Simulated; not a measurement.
# Collinear magnetic orders of Ba2FeReO6

A self-consistent run ends on one state, which hangs on the start. Several orders of Ba2FeReO6 are therefore started and their energies compared.

Program: an electronic-structure code. Level of theory: PBE with U = 4.5 eV on Fe d and U = 1.5 eV on Re d; plane-wave spin-polarised DFT, collinear, PAW, self-consistent single point; PAW set soft_1. Results are calculated unless marked as measured.

## Step 1: The structure

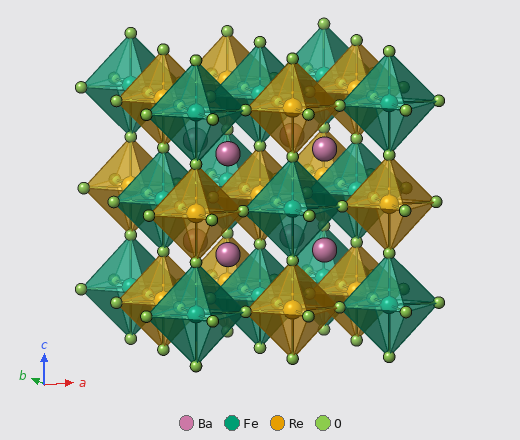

The cell as given, slightly off an axis (barium pink, iron teal, rhenium orange, oxygen green). This picture shows the conventional cell, with its axes. Some periodic images of atoms are drawn too.

## Step 2: Order 1, typed as ferro ++

The first start has every moment pointing the same way.

File input.yaml:

```yaml
crystal:
  lattice:
    - [0.0, 4.0796711311, 4.0796711311]
    - [4.0796711311, 0.0, 4.0796711311]
    - [4.0796711311, 4.0796711311, 0.0]
  atoms:
    - { symbol: Ba, position: [0.25, 0.25, 0.25] }
    - { symbol: Ba, position: [0.75, 0.75, 0.75] }
    - { symbol: Fe, position: [0.0, 0.0, 0.0], spin: 4.0 }
    - { symbol: Re, position: [0.5, 0.5, 0.5], spin: 2.0 }
    - { symbol: O, position: [0.743139, 0.256861, 0.743139] }
    - { symbol: O, position: [0.256861, 0.743139, 0.256861] }
    - { symbol: O, position: [0.256861, 0.743139, 0.743139] }
    - { symbol: O, position: [0.256861, 0.256861, 0.743139] }
    - { symbol: O, position: [0.743139, 0.256861, 0.256861] }
    - { symbol: O, position: [0.743139, 0.743139, 0.256861] }
magnetization:
  spin_polarized: true
kpoints:
  mp_grid: { grid: [6, 6, 6] }
hamiltonian:
  xc: pbe
  hubbard:
    sites:
      - { species: Fe, l: d, u_eff: 4.5 }
      - { species: Re, l: d, u_eff: 1.5 }
    projectors: ortho-atomic
  pseudopotentials: { kind: paw, paw: { folder: soft_1 } }
scf:
  occupations: { method: fermi_dirac, width: 0.05 }
checkpoint:
  write: ground.run
  compress: false
  write_wavefunctions: false
  write_every: 100000
```

On the command line:

```
$ dft run input.yaml --threads 4 --pin off --max-ram 15360MiB --backend cpu --events-out ev --progress --plain --runs-dir out
```

Numbers of over 12 decimals in the logs are rounded to 6 here.

The log of the run:

```text
Engine: dft, aarch64-unknown-linux-gnu
Pseudopotentials: kind: paw
Pseudopotential: Ba, paw, valence charge 10, recommended cutoff 420 eV (normal), soft_1/Ba.paw
Pseudopotential: Fe, paw, valence charge 16, recommended cutoff 420 eV (normal), soft_1/Fe.paw
Pseudopotential: Re, paw, valence charge 15, recommended cutoff 420 eV (normal), soft_1/Re.paw
Pseudopotential: O, paw, valence charge 6, recommended cutoff 420 eV (normal), soft_1/O.paw
Functional definition: PBE
  parameter kappa = 0.804
  parameter beta = 0.066725
  exchange = pbe_x(kappa = kappa, mu = beta*pi^2/3)
  correlation = pbe_c(beta = beta)
Crystal: 10 atoms, lattice volume = 135.802 Å³
Basis set: ecut = 420 eV, 2685 PW (Γ)
Bands: 57, of which v1, the nominal top of the filled ones, is band 44 counted from 1 (43 counted from 0)
Symmetry: 48 space group operations
Space group: Fm-3m (ITA 225), of the structure as read, at distance tolerance 5.1e-5 Å
Magnetic group: BNS 225.116 (UNI 1618), of the structure as read, at distance tolerance 5.1e-5 Å
k-points: 16 of 216
Non-local potential: Ba, projectors of the file, l = 0: 3, l = 1: 2, l = 2: 2, l = 3: 2
Non-local potential: Fe, projectors of the file, l = 0: 3, l = 1: 2, l = 2: 3, l = 3: 1
Non-local potential: Re, projectors of the file, l = 0: 3, l = 1: 2, l = 2: 2, l = 3: 1
Non-local potential: O, projectors of the file, l = 0: 2, l = 1: 2, l = 2: 1
PAW form: soft (Blöchl's): semilocal exchange-correlation on the pseudo side does not see the compensation charge
PAW one-centre angular grid: Ba, 194 points (default); XC on 64 Gauss nodes
PAW one-centre angular grid: Fe, 590 points (default); XC on 64 Gauss nodes
PAW one-centre angular grid: Re, 590 points (default); XC on 64 Gauss nodes
PAW one-centre angular grid: O, 110 points (default); XC on 64 Gauss nodes
Initial density: superposition of atomic densities (chi_scale 0.1, normalization cell, long waves kept (reshape's long-wave potential 0.00 eV rms))
Starting moments: Σ|m| = 6 μB on 2 of 10 sites
Initial wavefunctions: pseudopotential atomic-orbital guess
Functional: x = pbe(κ = 0.804, μ = 0.219515), c = pbe(β = 0.066725)
SCF iter   1: F=—  HF=-30659.095624 eV  |F-HF|=—  |Δ(HF+E_count)|=         —  Δρ=1.00e-1 (↑6.92e-2 ↓1.00e-1)  dr2=4.20e1  dr2_m=3.17e0  M=3.000 μB ∫|m|=3.188 μB  β_m=0.30  ethr=3.10e-3  ⟨swp⟩=9.9  Hψ=8463  notcnv=0  defer=21
preconditioner: auto → Kerker (q_TF=auto, 2.533 Å⁻¹)  [metal: Δε(μ)=0.007 eV  Ē_g=12.072 eV  σ=0.050 eV  W_gap=0.04  n_scr=26 (ndim 8)  ℏωp=26.1 eV  f_vac=0.000  D(μ)=6.28/eV (n_scr^D=58)]
spin=Collinear: Kerker preconditioning applied to the charge; magnetization (m = ρ↑ − ρ↓) channel mixes plain (no charge-response kernel on spin).
SCF iter   2: F=—  HF=-30657.198418 eV  |F-HF|=—  |Δ(HF+E_count)|=    1.90e0  Δρ=6.94e-2 (↑2.44e-2 ↓6.94e-2)  dr2=8.89e0  dr2_m=1.56e0  M=6.371 μB ∫|m|=6.382 μB  β_m=0.30  ethr=3.10e-3  ⟨swp⟩=3.7  Hψ=4152  notcnv=0  defer=125
SCF iter   3: F=—  HF=-30656.581245 eV  |F-HF|=—  |Δ(HF+E_count)|=   6.17e-1  Δρ=4.31e-2 (↑1.86e-2 ↓4.31e-2)  dr2=3.95e0  dr2_m=7.71e-1  M=6.119 μB ∫|m|=6.126 μB  β_m=0.30  ethr=3.10e-3  ⟨swp⟩=2.9  Hψ=3775  notcnv=0  defer=152
SCF iter   4: F=—  HF=-30657.828934 eV  |F-HF|=—  |Δ(HF+E_count)|=    1.25e0  Δρ=1.03e-1 (↑4.52e-2 ↓1.03e-1)  dr2=2.95e1  dr2_m=2.33e0  M=3.000 μB ∫|m|=3.188 μB  β_m=0.30  ethr=3.10e-3  ⟨swp⟩=4.0  Hψ=3724  notcnv=0  defer=151
SCF iter   5: F=—  HF=-30656.518915 eV  |F-HF|=—  |Δ(HF+E_count)|=    1.31e0  Δρ=5.72e-2 (↑1.78e-2 ↓5.72e-2)  dr2=5.88e0  dr2_m=1.28e0  M=6.125 μB ∫|m|=6.129 μB  β_m=1.00  ethr=3.10e-3  ⟨swp⟩=3.8  Hψ=4077  notcnv=0  defer=140
SCF iter   6: F=—  HF=-30656.211309 eV  |F-HF|=—  |Δ(HF+E_count)|=   3.08e-1  Δρ=2.42e-2 (↑2.20e-2 ↓2.42e-2)  dr2=4.04e0  dr2_m=3.28e-2  M=6.461 μB ∫|m|=6.467 μB  β_m=1.00  ethr=3.10e-3  ⟨swp⟩=2.9  Hψ=2338  notcnv=0  defer=150
SCF iter   7: F=—  HF=-30656.198852 eV  |F-HF|=—  |Δ(HF+E_count)|=   1.25e-2  Δρ=2.03e-2 (↑1.99e-2 ↓2.03e-2)  dr2=3.18e0  dr2_m=2.02e-2  M=6.714 μB ∫|m|=6.720 μB  β_m=0.30  ethr=3.10e-3  ⟨swp⟩=2.2  Hψ=1922  notcnv=0  defer=150
Mixer restart at iter 7: flushing history
spin-set hold released at iteration 7 (site moments contracting): the magnetisation degrees of freedom join the quasi-Newton model from the next iteration; the mixer history was flushed
SCF iter   8: F=—  HF=-30655.928541 eV  |F-HF|=—  |Δ(HF+E_count)|=   2.70e-1  Δρ=9.01e-3 (↑8.88e-3 ↓9.01e-3)  dr2=7.47e-2  dr2_m=8.48e-2  M=5.921 μB ∫|m|=5.931 μB  β_m=0.30  ethr=3.10e-3  ⟨swp⟩=3.1  Hψ=2429  notcnv=0  defer=150
SCF iter   9: F=—  HF=-30655.965121 eV  |F-HF|=—  |Δ(HF+E_count)|=   3.66e-2  Δρ=7.90e-3 (↑6.99e-3 ↓7.90e-3)  dr2=2.76e-2  dr2_m=6.13e-2  M=5.834 μB ∫|m|=5.845 μB  β_m=0.65  ethr=8.59e-5  ⟨swp⟩=2.7  Hψ=3253  notcnv=0  defer=153
[...]
SCF 1 converged in 65 iterations: F = -30656.437360 eV  dr2 = 1.23e-8
  greatest PAW one-centre occupation: 1.002 electrons in one spin orbital (limit 2), on the Fe atom at site 2 (counted from 0), in its partial waves of l = 1
Symmetry: 12 space group operations
k-points: 32 of 216
Initial density: read from a saved state, or passed on in memory by an earlier SCF of this step, an earlier step, the calling program or the single point that the run made first
Starting moments: Σ|m| = 6 μB on 2 of 10 sites; this step starts from the density that it was given
[...]
preconditioner: auto → Kerker (q_TF=auto, 2.533 Å⁻¹)  [metal: Δε(μ)=0.020 eV  Ē_g=13.449 eV  σ=0.050 eV  W_gap=0.10  n_scr=26 (ndim 8)  ℏωp=26.8 eV  f_vac=0.000  D(μ)=2.88/eV (n_scr^D=14)]
spin=Collinear: Kerker preconditioning applied to the charge; magnetization (m = ρ↑ − ρ↓) channel mixes plain (no charge-response kernel on spin).
[...]
SCF 2 converged in 8 iterations: F = -30656.676048 eV  dr2 = 2.82e-9
  greatest PAW one-centre occupation: 1.003 electrons in one spin orbital (limit 2), on the Fe atom at site 2 (counted from 0), in its partial waves of l = 1
Symmetry: 4 space group operations
k-points: 68 of 216
[...]
preconditioner: auto → Kerker (q_TF=auto, 2.533 Å⁻¹)  [metal: Δε(μ)=0.021 eV  Ē_g=13.447 eV  σ=0.050 eV  W_gap=0.10  n_scr=26 (ndim 8)  ℏωp=26.8 eV  f_vac=0.000  D(μ)=2.42/eV (n_scr^D=14)]
spin=Collinear: Kerker preconditioning applied to the charge; magnetization (m = ρ↑ − ρ↓) channel mixes plain (no charge-response kernel on spin).
[...]
SCF 3 converged in 8 iterations: F = -30656.702813 eV  dr2 = 1.53e-8
[...]
eigensolver tolerance schedule: the retry pair's looser diagonalisation over-reported the residual by 11207.96 of it (diagonalisation noise at 2.90 of the residual, at the tolerance the schedule requests for it); recorded, not acted on — ethr = c·dr2/N_el stays at c = 1.0e-1
preconditioner: auto → Kerker (q_TF=auto, 2.533 Å⁻¹)  [metal: Δε(μ)=0.017 eV  Ē_g=13.434 eV  σ=0.050 eV  W_gap=0.08  n_scr=26 (ndim 8)  ℏωp=26.8 eV  f_vac=0.000  D(μ)=4.15/eV (n_scr^D=26)]
spin=Collinear: Kerker preconditioning applied to the charge; magnetization (m = ρ↑ − ρ↓) channel mixes plain (no charge-response kernel on spin).
[...]
SCF 4 converged in 3 iterations: F = -30656.702813 eV  dr2 = 2.94e-9
Initial wavefunctions: those read from a saved state, or passed on in memory by an earlier step or the calling program
[...]
spin=Collinear: Kerker preconditioning applied to the charge; magnetization (m = ρ↑ − ρ↓) channel mixes plain (no charge-response kernel on spin).
[...]
an SCF along what the orbitals of the run's state read of its open shells (or to have them read: on a GPU, or by another smearing), with 44 of the crystal's symmetry operations given up (68 k-points in place of 16), reached no lower state that the run goes on to. This is no proof of a minimum
Symmetry: 2 space group operations
k-points: 112 of 216
[...]
spin=Collinear: Kerker preconditioning applied to the charge; magnetization (m = ρ↑ − ρ↓) channel mixes plain (no charge-response kernel on spin).
[...]
SCF iter   7: F=-30656.731126 eV  HF=-30656.731126 eV  |F-HF|=8.20e-9  |Δ(HF+E_count)|=   1.83e-7  Δρ=2.64e-6 (↑1.90e-6 ↓2.64e-6)  dr2=1.50e-8  dr2_m=1.80e-9  M=3.000 μB ∫|m|=4.812 μB  ethr=1.15e-10  ⟨swp⟩=1.1  Hψ=36072  notcnv=0
SCF iter   8: F=-30656.731126 eV  HF=-30656.731126 eV  |F-HF|=8.16e-9  |Δ(HF+E_count)|=  3.64e-11  Δρ=2.65e-6 (↑1.89e-6 ↓2.65e-6)  dr2=1.50e-8  dr2_m=1.81e-9  M=3.000 μB ∫|m|=4.812 μB  ethr=1.72e-11  ⟨swp⟩=1.0  Hψ=45754  notcnv=0
SCF 5 converged in 8 iterations: F = -30656.731126 eV  dr2 = 1.50e-8
iter 1 solved again at ethr=1.72e-11 eV; its pass at ethr=3.10e-3 eV (dr2=1.50e-8 eV) is discarded
SCF iter   1: F=—  HF=-30656.731126 eV  |F-HF|=—  |Δ(HF+E_count)|=         —  Δρ=2.65e-6 (↑1.90e-6 ↓2.65e-6)  dr2=1.50e-8  dr2_m=1.81e-9  M=3.000 μB ∫|m|=4.812 μB  β_m=0.30  ethr=1.72e-11  ⟨swp⟩=2.4  Hψ=39736  notcnv=0  defer=7
preconditioner: auto → Kerker (q_TF=auto, 2.533 Å⁻¹)  [metal: Δε(μ)=0.062 eV  Ē_g=13.439 eV  σ=0.050 eV  W_gap=0.30  n_scr=26 (ndim 8)  ℏωp=26.8 eV  f_vac=0.000  D(μ)=2.77/eV (n_scr^D=14)]
spin=Collinear: Kerker preconditioning applied to the charge; magnetization (m = ρ↑ − ρ↓) channel mixes plain (no charge-response kernel on spin).
SCF iter   2: F=-30656.731126 eV  HF=-30656.731126 eV  |F-HF|=3.77e-9  |Δ(HF+E_count)|=  2.98e-10  Δρ=2.21e-6 (↑1.14e-6 ↓2.21e-6)  dr2=1.05e-8  dr2_m=1.47e-9  M=3.000 μB ∫|m|=4.812 μB  ethr=1.72e-11  ⟨swp⟩=6.4  Hψ=35864  notcnv=0
SCF 6 converged in 2 iterations: F = -30656.731126 eV  dr2 = 1.05e-8
iter 1 solved again at ethr=1.20e-11 eV; its pass at ethr=1.15e-6 eV (dr2=1.05e-8 eV) is discarded
SCF iter   1: F=—  HF=-30656.731126 eV  |F-HF|=—  |Δ(HF+E_count)|=         —  Δρ=2.21e-6 (↑1.14e-6 ↓2.21e-6)  dr2=1.05e-8  dr2_m=1.47e-9  M=3.000 μB ∫|m|=4.812 μB  ethr=1.20e-11  ⟨swp⟩=1.0  Hψ=51819  notcnv=0
spin=Collinear: Kerker preconditioning applied to the charge; magnetization (m = ρ↑ − ρ↓) channel mixes plain (no charge-response kernel on spin).
SCF iter   2: F=—  HF=-30656.731134 eV  |F-HF|=—  |Δ(HF+E_count)|=   8.01e-6  Δρ=9.63e-5 (↑7.68e-5 ↓9.63e-5)  dr2=6.20e-5  dr2_m=9.22e-7  M=3.000 μB ∫|m|=4.812 μB  ethr=1.15e-6  ⟨swp⟩=1.0  Hψ=34720  notcnv=0
SCF iter   3: F=—  HF=-30656.731127 eV  |F-HF|=—  |Δ(HF+E_count)|=   7.96e-6  Δρ=1.07e-5 (↑1.07e-5 ↓1.04e-5)  dr2=9.79e-7  dr2_m=3.11e-8  M=3.000 μB ∫|m|=4.812 μB  ethr=7.68e-8  ⟨swp⟩=1.0  Hψ=26432  notcnv=0
SCF iter   4: F=-30656.731127 eV  HF=-30656.731127 eV  |F-HF|=1.57e-8  |Δ(HF+E_count)|=   8.70e-8  Δρ=1.59e-6 (↑1.52e-6 ↓1.59e-6)  dr2=1.68e-8  dr2_m=1.42e-10  M=3.000 μB ∫|m|=4.812 μB  ethr=1.15e-10  ⟨swp⟩=1.9  Hψ=30762  notcnv=0
an SCF along what the orbitals of the run's state read of its open shells (or to have them read: on a GPU, or by another smearing), with 46 of the crystal's symmetry operations given up (112 k-points in place of 16), reached no lower state that the run goes on to. This is no proof of a minimum
SCF converged after 2 iterations
Stability not told: the SCF's own minimisation came to no verdict on its close; the lowest value that the minimisation read is 2.8e-2 (residual 3.7e-4): no lower mode is shown, and none is ruled out
Magnetization: 3.0000 μB (45.0000 up, 42.0000 down)
Absolute magnetization: 4.8172 μB (∫|ρ↑−ρ↓|, with the PAW one-centre terms)
Spin contamination: 0.9790 ħ² per cell (⟨S²⟩ above its minimum at these occupations)
Per-site moments (μB) at R_I (Å): [(-0.00590016, 1.190189), (-0.00590016, 1.190189), (3.456644, 0.864524), (-0.480088, 0.818340), (0.021728, 0.818340), (0.021728, 0.818340), (0.00853798, 0.818340), (0.021730, 0.818340), (0.00853798, 0.818340), (0.021730, 0.818340)]
Free energy (F): -30656.731126 eV
Harris-Foulkes:  -30656.731126 eV  (|F-HF|=3.77e-9)
Internal energy: -30656.708461 eV  (E = F + TS)
E sigma→0 (E₀):  -30656.719794 eV
Entropy (-TS):   -0.022665 eV (-2.267 meV/atom)
Fermi energy:    12.104950 eV
--- Per-component energies (eV) ---
  E_band       = -517.703953
  E_kinetic    = 2167.288319
  E_local      = -6947.525802  (includes V_loc(G=0)·N_el)
  E_nonlocal   = 876.450384
  E_hartree    = 2724.289347
  E_xc         = -1290.385275
  E_vxc        = -1232.738017  (∫ρ·V_xc dr)
  E_hubbard    = 2.744468  (on-site DFT+U / exact-exchange correction)
  E_vhub       = -12.164533  (the Hubbard potential's part of the band-sum identity)
  E_paw        = -21452.325047  (= ΣΔE_a)
  E_vpaw       = -817.599377  (= ΣTr[D̂ρ^β])
  E_aug_tail   = 0.003633  (compensation charges beyond the density's cutoff)
  E_ewald      = -6737.248488
  E_smearing   = -0.022665  (= −TS)
  E_closure    = -0.000000  (closes the sum)
  Σ components = -30656.731126   (vs F -30656.731126, Δ=0.00e0)
--- Band table (eV; the first three rows and the last of 224) ---
  k-point 0 ↑: bands = [... 40 lower, 9.8444, 9.8444, 10.1026, 10.1689, 10.1689, 12.8591, 12.9905, 12.9906, ... 9 higher]
  k-point 1 ↑: bands = [... 40 lower, 9.9492, 9.9829, 10.0808, 10.1256, 10.2207, 12.8394, 12.9874, 13.0114, ... 9 higher]
  k-point 2 ↑: bands = [... 40 lower, 9.6572, 9.6952, 9.8882, 10.5786, 10.7724, 12.7727, 12.9683, 13.0195, ... 9 higher]
  k-point 111 ↓: bands = [... 40 lower, 11.2233, 12.0200, 12.1602, 12.3314, 14.9478, 14.9670, 15.8345, 16.7102, ... 9 higher]
Occupation matrices written to <dir>
```

Elapsed: 12 min, on 4 threads of Arm Neoverse V1, shared host; peak memory 4.5 GiB.

Site moment by atom:

```csv
atom,site moment (μB)
Ba1,-0.01
Ba2,-0.01
Fe3,3.46
Re4,-0.48
O5,0.02
O6,0.02
O7,0.01
O8,0.02
O9,0.01
O10,0.02
```

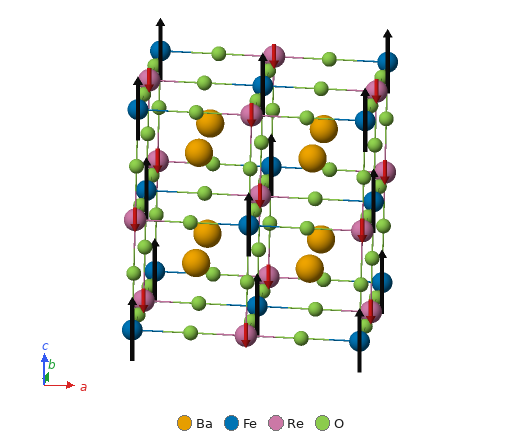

Site moment as arrows, the longest 3.46 μB. Up and down stand for the sign. Arrows give size and sign along the axis of quantisation, drawn up and down the page. Each arrow also spans its atom, so small moments look longer than they are. The two directions have two colours. Some periodic images of atoms are drawn too.

The run ends ferrimagnetic, with moments up to 3.46 μB; some typed moments turned over.

## Step 3: Run 2 (ferri +−)

Now an order with opposed moments, at the same cutoff and smearing.

The shells start from the occupation matrices of the lowest run so far, in the hope that the orders share one orbital state.

input.yaml, as its differences from that of step 2:

```diff
@@ -9,3 +9,3 @@
     - { symbol: Fe, position: [0.0, 0.0, 0.0], spin: 4.0 }
-    - { symbol: Re, position: [0.5, 0.5, 0.5], spin: 2.0 }
+    - { symbol: Re, position: [0.5, 0.5, 0.5], spin: -2.0 }
     - { symbol: O, position: [0.743139, 0.256861, 0.743139] }
@@ -23,5 +23,34 @@
   hubbard:
+    occupation_matrices:
+      a2_more:
+        matrix:
+          - [0.9895, 0.0, 0.0, -0.0005, 0.0]
+          - [0.0, 0.9951, 0.0, 0.0, 0.0]
+          - [0.0, 0.0, 0.9889, 0.0, 0.0]
+          - [-0.0005, 0.0, 0.0, 0.9902, 0.0]
+          - [0.0, 0.0, 0.0, 0.0, 0.9951]
+      a2_less:
+        matrix:
+          - [0.1083, 0.0, 0.0, -0.0094, 0.0]
+          - [0.0, 0.0667, 0.0, 0.0, 0.0]
+          - [0.0, 0.0, 0.9173, 0.0, 0.0012]
+          - [-0.0094, 0.0, 0.0, 0.1192, 0.0]
+          - [0.0, 0.0, 0.0012, 0.0, 0.0667]
+      a3_more:
+        matrix:
+          - [0.4195, 0.0, 0.0, 0.0027, 0.0]
+          - [0.0, 0.7301, 0.0, 0.0, 0.0]
+          - [0.0, 0.0, 0.5141, 0.0, -0.0001]
+          - [0.0027, 0.0, 0.0, 0.4163, 0.0]
+          - [0.0, 0.0, -0.0001, 0.0, 0.7301]
+      a3_less:
+        matrix:
+          - [0.426, 0.0, 0.0, 0.0021, 0.0]
+          - [0.0, 0.3811, 0.0, 0.0, 0.0]
+          - [0.0, 0.0, 0.4054, 0.0, 0.0]
+          - [0.0021, 0.0, 0.0, 0.4235, 0.0]
+          - [0.0, 0.0, 0.0, 0.0, 0.3811]
     sites:
-      - { species: Fe, l: d, u_eff: 4.5 }
-      - { species: Re, l: d, u_eff: 1.5 }
+      - { site: 2, l: d, u_eff: 4.5, starting_ns: [{ spin: up, occupation_matrix: a2_more }, { spin: down, occupation_matrix: a2_less }] }
+      - { site: 3, l: d, u_eff: 1.5, starting_ns: [{ spin: up, occupation_matrix: a3_less }, { spin: down, occupation_matrix: a3_more }] }
     projectors: ortho-atomic
@@ -30,2 +59,3 @@
   occupations: { method: fermi_dirac, width: 0.05 }
+  lower_state_search: "off"
 checkpoint:
```

The log of the run:

```text
Warning: crystal.symmetry: narrowed to the stabiliser of the occupation matrices — unitary ops 48 → 4; lowered by the specified shells (site 2, l: d), (site 3, l: d); largest admitted image defect 4.4e-16, smallest excluded 1.2e-3 — at a rounding scale rather than a splitting's, so precision (not physics) most likely lowered the group: (i) a fixed point transcribed at too few decimals — re-emit the block at full precision (to 7 decimals or more, rounded to nearest) from a symmetrised source (a converged report's `n_mat` / `n_mat_spinor`) (of a frozen-density pass: in the run whose state it reads); [rest of the remark cut]
[...]
Crystal: 10 atoms, lattice volume = 135.802 Å³
Basis set: ecut = 420 eV, 2685 PW (Γ)
Bands: 57, of which v1, the nominal top of the filled ones, is band 44 counted from 1 (43 counted from 0)
Symmetry: 4 space group operations
k-points: 68 of 216
[...]
Starting moments: Σ|m| = 6 μB on 2 of 10 sites
[...]
SCF iter   1: F=—  HF=-30660.135809 eV  |F-HF|=—  |Δ(HF+E_count)|=         —  Δρ=1.04e-1 (↑3.63e-2 ↓1.04e-1)  dr2=3.41e1  dr2_m=2.59e0  M=3.000 μB ∫|m|=3.806 μB  β_m=0.30  ethr=3.10e-3  ⟨swp⟩=9.3  Hψ=36073  notcnv=0  defer=114
[...]
SCF iter  16: F=-30656.731127 eV  HF=-30656.731127 eV  |F-HF|=1.03e-9  |Δ(HF+E_count)|=   1.81e-8  Δρ=2.31e-6 (↑1.23e-6 ↓2.31e-6)  dr2=1.41e-8  dr2_m=1.28e-9  M=3.000 μB ∫|m|=4.812 μB  ethr=1.15e-10  ⟨swp⟩=2.1  Hψ=14227  notcnv=0
SCF 1 converged in 16 iterations: F = -30656.731127 eV  dr2 = 1.41e-8
[...]
SCF converged after 16 iterations
Magnetization: 3.0000 μB (45.0000 up, 42.0000 down)
Absolute magnetization: 4.8172 μB (∫|ρ↑−ρ↓|, with the PAW one-centre terms)
[...]
Per-site moments (μB) at R_I (Å): [(-0.00590009, 1.190189), (-0.00590009, 1.190189), (3.456635, 0.864524), (-0.480079, 0.818340), (0.021727, 0.818340), (0.021727, 0.818340), (0.00853621, 0.818340), (0.021727, 0.818340), (0.00853621, 0.818340), (0.021727, 0.818340)]
Free energy (F): -30656.731127 eV
[...]
Internal energy: -30656.708461 eV  (E = F + TS)
E sigma→0 (E₀):  -30656.719794 eV
Entropy (-TS):   -0.022665 eV (-2.267 meV/atom)
Fermi energy:    12.104940 eV
[...]
--- Specified on-site occupations, and those of the state reported ---
  electrons in the specified blocks: 11.0642 specified, 11.0642 found
  site 2 (l=d) ↓: largest change of an orbital's occupation 0.0003; electrons 1.2782 specified, 1.2781 found; spectral distance 0.0001
[...]
site 2 (l=d) ↑: largest change of an orbital's occupation 0.0001; electrons 4.9588 specified, 4.9588 found; spectral distance 0.0000
[...]
Occupation matrices written to <dir>
```

Run time: 27 s. Hardware: 4 threads; peak memory 1.2 GiB; 1.7 min of CPU time.

Site moment by atom:

```
atom  site moment (μB)
 Ba1             -0.01
 Ba2             -0.01
 Fe3              3.46
 Re4             -0.48
  O5              0.02
  O6              0.02
  O7              0.01
  O8              0.02
  O9              0.01
 O10              0.02
```

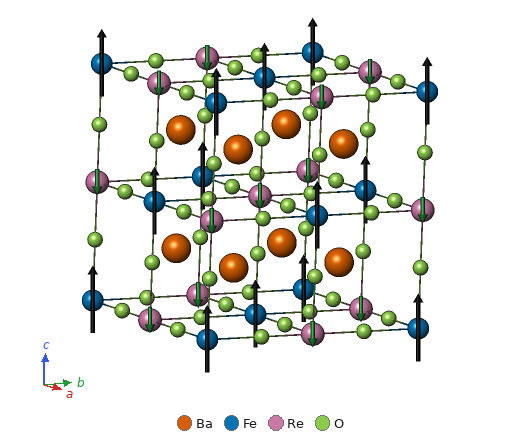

Site moment as arrows, the longest 3.46 μB. Up and down stand for the sign. Arrows give size and sign along the axis of quantisation, drawn up and down the page. Each arrow also spans its atom, so small moments look longer than they are. The two directions have two colours. Some periodic images of atoms are drawn too.

The run ends ferrimagnetic, with moments up to 3.46 μB.

[end of part 1 of 2]

[Logs and program files are shortened in this print: banners, set-up blocks, solver, clock and traceback lines can be left out without a mark of their own.]

[Logs are printed without paths, hosts, clocks, repeated set-up lines and the standing remarks that a program may print on its own settings, such as how far it seeks lower states.]

[Hosts, paths, dates, database ids (printed as entryN), source tags and the programs' standing remarks are cut or masked in the printed files.]

[Where a cell is said to come from a database of computed structures, the database is the Materials Project.]
